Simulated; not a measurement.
**Na_i (void) in SiC (P6_3mc), charge +1**

One charge state (+1) of a interstitial in SiC (P6_3mc), run in a cell of 108 host atoms with 1 Na put in.

Program: an electronic-structure code. Level of theory: plane-wave PAW DFT, r2SCAN; relaxation and single points of a defect supercell at fixed charge in a uniform background. Results are calculated unless marked as measured.

### Step 1. Starting point

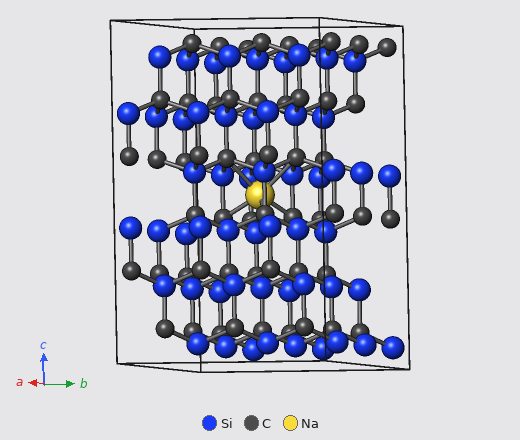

Start, viewed slightly off an axis; silicon blue, carbon dark grey, sodium yellow.

The cell holds 109 atoms: 54 Si, 54 C and 1 Na. Its edges and angles: a = 9.236 Å, b = 9.236 Å, c = 15.108 Å, α = 90.0°, β = 90.0°, γ = 120.0°. It derives from SiC (space group P6_3mc). Nearest the centre at fractional (0.111, 0.222, 0.437): Na109 at 0.00 Å, Si5 at 2.01 Å, Si53 at 2.01 Å, Si17 at 2.01 Å, C8 at 2.01 Å, C56 at 2.01 Å, C20 at 2.01 Å, Si74 at 2.37 Å. The cell carries charge +1.

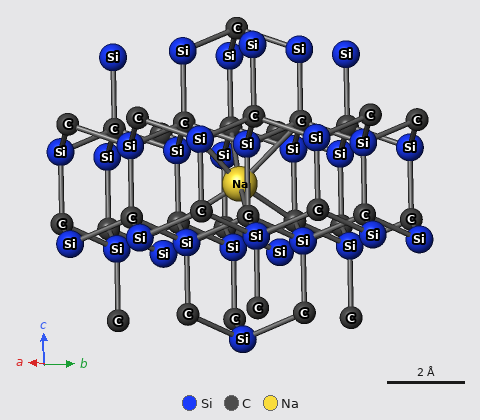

The atoms within 5 Å of the centre.

The host's dielectric constants go in as inputs: (7.09, 7.09, 7.35) for the electrons alone, (10.43, 10.43, 10.95) with the ions, computed on the host (DFPT, PBEsol, on the r2SCAN cell), and a cell off the functional's own equilibrium shifts the ionic part.

The cell's shortest repeat is 9.2 Å.

### Step 2. Relaxation, r2SCAN

Random displacements of about 0.05 Å break the site symmetry at the start, so that the relaxation can reach a distorted minimum if there is one. Forces are taken at one point at (¼, ¼, ¼). The cell holds 1 electron fewer than the neutral one, with a uniform background that keeps it neutral on the whole.

qp1.relax/input.yaml

```yaml
crystal:
  lattice:
    - [3.07866498, 0.0, 0.0]
    - [-1.53933249, 2.66620208, 0.0]
    - [0.0, 0.0, 15.1078644]
  atoms:
    - { symbol: Si, position: [0.33333333, 0.66666667, 0.8329854] }
    - { symbol: Si, position: [0.66666667, 0.33333333, 0.3329854] }
    - { symbol: Si, position: [0.66666667, 0.33333333, 0.66650102] }
    - { symbol: Si, position: [0.33333333, 0.66666667, 0.16650102] }
    - { symbol: Si, position: [0.0, 0.0, 0.49972248] }
    - { symbol: Si, position: [0.0, 0.0, 0.99972248] }
    - { symbol: C, position: [0.0, 0.0, 0.87436694] }
    - { symbol: C, position: [0.0, 0.0, 0.37436694] }
    - { symbol: C, position: [0.33333333, 0.66666667, 0.70799668] }
    - { symbol: C, position: [0.66666667, 0.33333333, 0.20799668] }
    - { symbol: C, position: [0.66666667, 0.33333333, 0.54152848] }
    - { symbol: C, position: [0.33333333, 0.66666667, 0.04152848] }
  supercell: [3, 3, 1]
  defects:
    - { interstitial: { symbol: Na, position: [0.111111, 0.222222, 0.437048] } }
total_charge: 1
basis:
  ecutwfc: 500
  xc_grid: 2
hamiltonian:
  xc: r2scan
  pseudopotentials: { kind: paw, paw: { folder: soft_1 } }
kpoints:
  mp_grid: { grid: [1, 1, 1], shift: [0.25, 0.25, 0.25] }
scf:
  occupations: { method: fixed }
  max_iter: 60
output:
  forces: true
  charged_corrections:
    epsilon: [7.09, 7.09, 7.35]
    static_epsilon: [10.43, 10.43, 10.95]
relax:
  f_tol: 0.02
  max_steps: 80
  random_displacement: { amplitude: 0.05, seed: 1960 }
checkpoint:
  write: "../qp1.relax.run"
  compress: false
  write_wavefunctions: true
  write_every: 100000
```

Launch:

```
dft run input.yaml --threads 4 --pin off --max-ram 15073MiB --backend cpu --events-out ev --progress --plain --runs-dir out
```

Numbers of over 12 decimals in the logs are rounded to 6 here.

The log of the run:

```text
[... repeated set-up lines and file paths are left out, and long positions are rounded to six places ...]
Engine: dft, aarch64-unknown-linux-gnu
Pseudopotentials: kind: paw
Pseudopotential: Si, paw, valence charge 4, recommended cutoff 500 eV (meta_gga), soft_1/Si.paw
Pseudopotential: C, paw, valence charge 4, recommended cutoff 500 eV (meta_gga), soft_1/C.paw
Pseudopotential: Na, paw, valence charge 9, recommended cutoff 500 eV (meta_gga), soft_1/Na.paw
Functional definition: r2SCAN
  parameter k0 = 0.174
  parameter k1 = 0.065
  parameter a1 = 4.9479
  exchange = r2scan_x(k0 = k0, k1 = k1, a1 = a1)
  correlation = r2scan_c
Crystal: 109 atoms, lattice volume = 1116.095 Å³
Basis set: ecut = 500 eV, 28399 PW (Γ), exchange–correlation on 144×144×240 points (8 copies of the dense FFT grid, shifted against one another)
Bands: 329, of which v1, the nominal top of the filled ones, is band 220 counted from 1 (219 counted from 0)
Symmetry: 1 space group operations
k-points: 1
Non-local potential: Si, projectors of the file, l = 0: 2, l = 1: 2, l = 2: 1
Non-local potential: C, projectors of the file, l = 0: 2, l = 1: 2, l = 2: 1
Non-local potential: Na, projectors of the file, l = 0: 3, l = 1: 2, l = 2: 1
PAW form: soft (Blöchl's): semilocal exchange-correlation on the pseudo side does not see the compensation charge
PAW frozen core: Si, regenerated for the run's functional (the file was generated under x = pbe(κ = 0.804, μ = 0.219515), c = pbe(β = 0.066725))
PAW frozen core: C, regenerated for the run's functional (the file was generated under x = pbe(κ = 0.804, μ = 0.219515), c = pbe(β = 0.066725))
PAW frozen core: Na, regenerated for the run's functional (the file was generated under x = pbe(κ = 0.804, μ = 0.219515), c = pbe(β = 0.066725))
PAW one-centre angular grid: Si, 302 points (default); XC on 160 Gauss nodes
PAW one-centre angular grid: C, 302 points (default); XC on 219 of its mesh's 2255 points in the sphere
PAW one-centre angular grid: Na, 302 points (default); XC on 317 of its mesh's 2451 points in the sphere
Initial density: superposition of atomic densities (chi_scale 0.1, normalization cell, long waves kept (reshape's long-wave potential 0.46 eV rms))
Initial wavefunctions: pseudopotential atomic-orbital guess
Functional: x = r2scan, c = r2scan; τ floored in thin density (d = 2e-4 eV/Å³)
SCF iter   1: F=—  HF=-49683.981621 eV  |F-HF|=—  |Δ(HF+E_count)|=         —  Δρ=1.34e-1  dr2=2.48e2  dr2_τ=2.76e1  ethr=3.10e-3  ⟨swp⟩=5.0  Hψ=1119  notcnv=0  defer=104
preconditioner: auto → Resta (q_TF=auto, 2.336 Å⁻¹)  ε∞=3.9  [insulator: Δε(μ)=3.556 eV  Ē_g=13.623 eV  n_scr=244 (ndim 8)  ℏωp=23.1 eV  f_vac=0.000  ε∞_Penn≈3.9]
SCF iter   2: F=—  HF=-49621.962589 eV  |F-HF|=—  |Δ(HF+E_count)|=    6.20e1  Δρ=4.96e-2  dr2=2.73e1  dr2_τ=2.74e0  ethr=3.10e-3  ⟨swp⟩=3.0  Hψ=687  notcnv=0  defer=104
SCF iter   3: F=—  HF=-49622.957272 eV  |F-HF|=—  |Δ(HF+E_count)|=   9.95e-1  Δρ=1.86e-2  dr2=2.61e0  dr2_τ=9.33e-2  ethr=3.10e-3  ⟨swp⟩=3.0  Hψ=450  notcnv=0  defer=106
SCF iter   4: F=—  HF=-49623.436645 eV  |F-HF|=—  |Δ(HF+E_count)|=   4.79e-1  Δρ=1.96e-3  dr2=3.68e-2  dr2_τ=4.74e-3  ethr=5.92e-4  ⟨swp⟩=3.0  Hψ=549  notcnv=0  defer=106
SCF iter   5: F=—  HF=-49623.443176 eV  |F-HF|=—  |Δ(HF+E_count)|=   6.53e-3  Δρ=5.28e-4  dr2=2.71e-3  dr2_τ=2.12e-4  ethr=8.36e-6  ⟨swp⟩=3.0  Hψ=443  notcnv=0  defer=107
SCF iter   6: F=—  HF=-49623.443640 eV  |F-HF|=—  |Δ(HF+E_count)|=   4.64e-4  Δρ=1.44e-4  dr2=2.77e-4  dr2_τ=3.20e-5  ethr=6.15e-7  ⟨swp⟩=2.0  Hψ=493  notcnv=0  defer=107
SCF iter   7: F=-49623.443636 eV  HF=-49623.443636 eV  |F-HF|=1.99e-7  |Δ(HF+E_count)|=   4.15e-6  Δρ=2.92e-5  dr2=8.43e-6  dr2_τ=6.23e-7  ethr=2.27e-9  ⟨swp⟩=4.0  Hψ=1242  notcnv=0
SCF 1 converged in 7 iterations: F = -49623.443636 eV  dr2 = 8.43e-6
  greatest PAW one-centre occupation: 1.003 electrons in one spin orbital (limit 2), on the Na atom at site 108 (counted from 0), in its partial waves of l = 1
relax step   1: F+E_penalty+E_count = -49623.44363595 eV  Δ(F+E_penalty+E_count) = +0.000e0 eV  max|allowed force component| = 7.098e0 eV/Å  Δτ_max = 0.0000 Å  (7 SCF iters, dr2 threshold 1.00e-5 eV, accepted)
[... the SCF cycles and remarks between the steps are left out from here to the last step ...]
relax step   2: F+E_penalty+E_count = -49628.83839221 eV  Δ(F+E_penalty+E_count) = -5.395e0 eV  max|allowed force component| = 2.309e0 eV/Å  Δτ_max = 0.1595 Å  (6 SCF iters, dr2 threshold 1.00e-4 eV, accepted)
relax step   3: F+E_penalty+E_count = -49630.10110733 eV  Δ(F+E_penalty+E_count) = -1.263e0 eV  max|allowed force component| = 3.112e-1 eV/Å  Δτ_max = 0.0828 Å  (6 SCF iters, dr2 threshold 1.00e-4 eV, accepted)
relax step   4: F+E_penalty+E_count = -49630.10683941 eV  Δ(F+E_penalty+E_count) = -5.732e-3 eV  max|allowed force component| = 1.337e-1 eV/Å  Δτ_max = 0.0341 Å  (5 SCF iters, dr2 threshold 6.05e-6 eV, accepted)
relax step   5: F+E_penalty+E_count = -49630.11241153 eV  Δ(F+E_penalty+E_count) = -5.572e-3 eV  max|allowed force component| = 3.905e-2 eV/Å  Δτ_max = 0.0103 Å  (5 SCF iters, dr2 threshold 1.12e-6 eV, accepted)
SCF iter   1: F=—  HF=-49630.113525 eV  |F-HF|=—  |Δ(HF+E_count)|=         —  Δρ=1.44e-4  dr2=6.07e-4  dr2_τ=2.25e-4  ethr=8.68e-7  ⟨swp⟩=4.0  Hψ=602  notcnv=0  defer=107
SCF iter   2: F=—  HF=-49630.113436 eV  |F-HF|=—  |Δ(HF+E_count)|=   8.89e-5  Δρ=7.81e-5  dr2=8.13e-5  dr2_τ=5.54e-7  ethr=1.38e-7  ⟨swp⟩=2.0  Hψ=362  notcnv=0  defer=105
SCF iter   3: F=—  HF=-49630.112965 eV  |F-HF|=—  |Δ(HF+E_count)|=   4.71e-4  Δρ=2.08e-5  dr2=3.32e-6  dr2_τ=1.09e-7  ethr=1.85e-8  ⟨swp⟩=2.0  Hψ=380  notcnv=0  defer=104
SCF iter   4: F=—  HF=-49630.112965 eV  |F-HF|=—  |Δ(HF+E_count)|=   4.54e-7  Δρ=3.61e-6  dr2=1.37e-7  dr2_τ=9.40e-9  ethr=7.54e-10  ⟨swp⟩=2.0  Hψ=410  notcnv=0  defer=104
SCF iter   5: F=-49630.112965 eV  HF=-49630.112965 eV  |F-HF|=8.65e-9  |Δ(HF+E_count)|=   4.83e-8  Δρ=1.08e-6  dr2=1.88e-8  dr2_τ=1.87e-9  ethr=2.27e-11  ⟨swp⟩=4.0  Hψ=979  notcnv=0
SCF 6 converged in 5 iterations: F = -49630.112965 eV  dr2 = 1.88e-8
relax step   6: F+E_penalty+E_count = -49630.11296504 eV  Δ(F+E_penalty+E_count) = -5.535e-4 eV  max|allowed force component| = 1.400e-2 eV/Å  Δτ_max = 0.0016 Å  (5 SCF iters, accepted)
NSCF: frozen V_eff on 1 k-points
the band table was solved once a step of the walk had ended and its energy, with any forces and stress, was formed, with the checks that follow a solve (1713 applications of the Hamiltonian). They found nothing against the state; [...]
iter 1 solved again at ethr=4.33e-12 eV; its pass at ethr=3.10e-3 eV (dr2=1.91e-8 eV) is discarded
SCF iter   1: F=—  HF=-49630.112965 eV  |F-HF|=—  |Δ(HF+E_count)|=         —  Δρ=1.08e-6  dr2=1.88e-8  dr2_τ=1.87e-9  ethr=4.33e-12  ⟨swp⟩=1.0  Hψ=915  notcnv=0
SCF iter   2: F=-49630.112965 eV  HF=-49630.112965 eV  |F-HF|=7.42e-10  |Δ(HF+E_count)|=  8.44e-10  Δρ=4.76e-7  dr2=2.44e-9  dr2_τ=1.41e-10  ethr=4.28e-12  ⟨swp⟩=3.0  Hψ=759  notcnv=0
SCF 7 converged in 2 iterations: F = -49630.112965 eV  dr2 = 2.44e-9
NSCF: frozen V_eff on 1 k-points
the band table was solved once a step of the walk had ended and its energy, with any forces and stress, was formed, with the checks that follow a solve (1068 applications of the Hamiltonian). They found nothing against the state; [...]
SCF converged after 2 iterations
Free energy (F): -49630.112965 eV
Harris-Foulkes:  -49630.112965 eV  (|F-HF|=7.42e-10)
Internal energy: -49630.112965 eV  (E = F + TS)
E sigma→0 (E₀):  -49630.112965 eV
Fermi energy:    9.242354 eV
--- Per-component energies (eV) ---
  E_band       = 1234.265274
  E_kinetic    = 7326.059070
  E_local      = -6857.538662  (includes V_loc(G=0)·N_el)
  E_nonlocal   = 2662.454886
  E_hartree    = 2414.726629
  E_xc         = -5510.105034
  E_vxc        = -6409.372240  (∫ρ·V_xc dr)
  E_paw        = -33772.344267  (= ΣΔE_a)
  E_vpaw       = -616.048758  (= ΣTr[D̂ρ^β])
  E_aug_tail   = 0.000735  (compensation charges beyond the density's cutoff)
  E_vtau       = 299.257185  (kinetic-family band-sum trace: ∫τ·v_τ [+ j·A + Jᵃ·Aᵃ] dr)
  E_ewald      = -15887.874877
  E_core_change = -5.491444  (= ΣΔE_core)
  E_smearing   = -0.000000  (= −TS)
  E_closure    = -0.000000  (closes the sum)
  E_deformation_potential = 18.286552  (in the stress; not in F)
  Σ components = -49630.112965   (vs F -49630.112965, Δ=0.00e0)
--- Forces (eV/Å), atoms counted from 1 ---
  atom   1  Si     0.00004767     0.00108428     0.00017911
  atom   2  Si    -0.00019286     0.00121807    -0.00139284
  [... 2 atoms left out ...]
  atom   5  Si     0.00014502    -0.00070003    -0.00688971
  [... 2 atoms left out ...]
  atom   8  C     -0.00223666    -0.00189586    -0.00381638
  [... 5 atoms left out ...]
  atom  14  Si     0.00269985    -0.00196283    -0.00073040
  [... 2 atoms left out ...]
  atom  17  Si     0.00073787    -0.00176786    -0.00735729
  [... 2 atoms left out ...]
  atom  20  C     -0.00507355     0.00114571    -0.00493957
  [... 32 atoms left out ...]
  atom  53  Si    -0.00012714    -0.00128614    -0.00718413
  [... 2 atoms left out ...]
  atom  56  C      0.00007039     0.00117589    -0.00381250
  [... 17 atoms left out ...]
  atom  74  Si     0.00484085     0.00071842    -0.00055949
  [... 34 atoms left out ...]
  atom 109  Na    -0.00124049     0.00117090     0.01345840
  max |Σ_I F_I| component: 5.92e-2 eV/Å
--- Charged-cell corrections in eV (Makov–Payne, q = +1.000 e, ε = [10.430, 10.430, 10.950]) ---
  F (periodic)     = -49630.112965  (uncorrected; the corrections below are reported, never added to it)
  E_corr1          = +0.166523  (monopole, q²α_M/2ε̄L, of the cell on which ε is isotropic)
  F Makov-Payne    = -49629.946442  (F + E_corr1; no measured alignment; for a localised charge, not one spread in a band: unchecked)
  no potential alignment in this run, which stands beside a crystal: run the host's input off dft write-host-input, and read the two finished runs by dft place-levels (neither reads a slab, a wire or a sheet, whose cell leaves a vacuum)
--- Band table (eV) ---
  k-point 0: bands = ["-44.6164", "-15.2883", "-15.2825", "-15.1873", [... 321 left out ...] "18.2068", "18.2567", "18.2817", "18.3276"]
--- Relaxed structure (6 steps of the walk, 6 accepted, 0 SCFs on fresh bases) ---
  F+E_penalty+E_count = -49630.11296504 eV   max|allowed force component| = 1.400e-2 eV/Å
  atoms:
    - { symbol: Si, position: [0.111907, 0.222005, 0.833406] }
    - { symbol: Si, position: [0.226010, 0.107848, 0.329480] }
    [... 2 atoms left out ...]
    - { symbol: Si, position: [-0.010131, -0.019024, 0.505359] }
    [... 2 atoms left out ...]
    - { symbol: C, position: [-0.004416, -0.006993, 0.373585] }
    [... 5 atoms left out ...]
    - { symbol: Si, position: [0.226341, 0.453140, 0.329511] }
    [... 2 atoms left out ...]
    - { symbol: Si, position: [-0.009577, 0.343585, 0.505420] }
    [... 2 atoms left out ...]
    - { symbol: C, position: [-0.003771, 0.337702, 0.373693] }
    [... 32 atoms left out ...]
    - { symbol: Si, position: [0.352994, 0.344129, 0.505358] }
    [... 2 atoms left out ...]
    - { symbol: C, position: [0.340876, 0.338311, 0.373582] }
    [... 17 atoms left out ...]
    - { symbol: Si, position: [0.880745, 0.107546, 0.329510] }
    [... 34 atoms left out ...]
    - { symbol: Na, position: [0.111131, 0.222798, 0.438307] }
```

Run time: 3.4 min. Hardware: 4 threads of Arm Neoverse V1, shared host; peak memory 3 GiB; 13 min of CPU time.

Relaxation path:

| step | energy less that of the first step (eV) | largest force component (eV/Å) |
| --- | --- | --- |
| 1 | 0.0000 | 7.0975 |
| 2 | -5.3948 | 2.3091 |
| 3 | -6.6575 | 0.3112 |
| 4 | -6.6632 | 0.1337 |
| 5 | -6.6688 | 0.0390 |
| 6 | -6.6693 | 0.0140 |

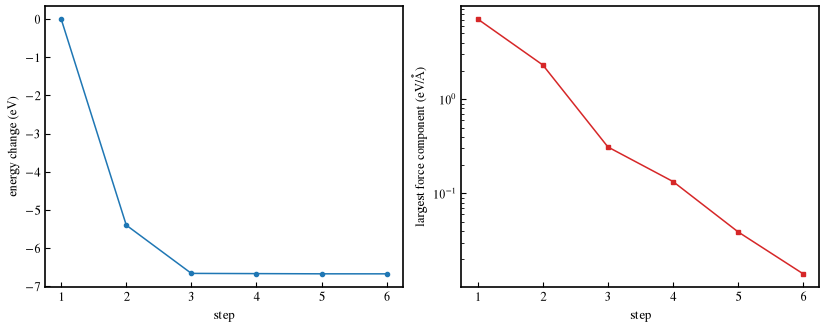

Energy and largest force along the relaxation.

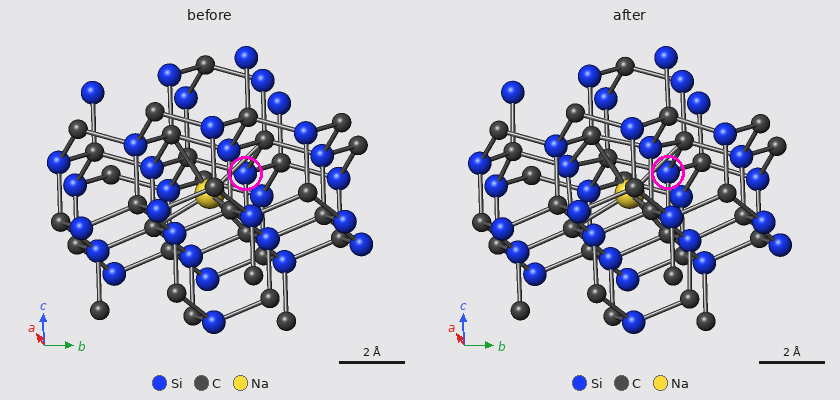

Before and after: the atoms that start within 5 Å of the centre. Si17, which moves most, is ringed if it is among them.

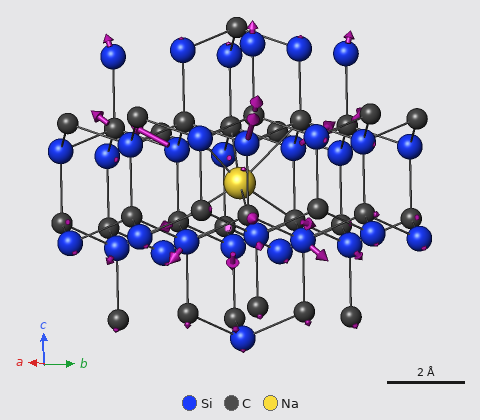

Displacements in the relaxation from the typed sites near the centre, exaggerated, the mean shift taken out; the longest in the cell stands for 0.18 Å.

The atoms that moved most (Å, from the sites as typed, ahead of the random displacement, the mean shift of all atoms taken out):

| atom | dx | dy | dz | length |
| --- | --- | --- | --- | --- |
| Si17 | -0.138 | 0.080 | 0.082 | 0.180 |
| Si53 | 0.129 | 0.085 | 0.081 | 0.175 |
| Si5 | -0.008 | -0.154 | 0.081 | 0.174 |
| Si74 | -0.061 | -0.030 | -0.056 | 0.089 |
| Si14 | -0.004 | 0.068 | -0.056 | 0.088 |
| C95 | -0.062 | 0.036 | 0.050 | 0.088 |
| C59 | 0.058 | 0.038 | 0.050 | 0.086 |
| C107 | -0.003 | -0.069 | 0.050 | 0.085 |

The largest force component ends at 0.0140 eV/Å, within the tolerance of 0.02 eV/Å. The energy fell by 6.67 eV, counted from the randomly displaced start.

Neighbours of Na109 at the end:

| atom | distance (Å) |
| --- | --- |
| C20 | 2.081 |
| C56 | 2.082 |
| C8 | 2.082 |
| Si17 | 2.182 |
| Si5 | 2.183 |
| Si53 | 2.184 |
| C11 | 2.370 |
| C83 | 2.371 |
| C23 | 2.372 |

(Continued in part 2 of 2.)

[Logs are printed without paths, hosts, clocks, repeated set-up lines and the standing remarks that a program may print on its own settings, such as how far it seeks lower states.]

[Hosts, paths, dates, database ids (printed as entryN), source tags and the programs' standing remarks are cut or masked in the printed files.]

[A defect's name tells the site on which it was built; relaxed atoms can leave that site.]

[For some hosts the program warned that the k-mesh of the response run may be too coarse for force constants and the static dielectric constant; such warnings are not shown here.]
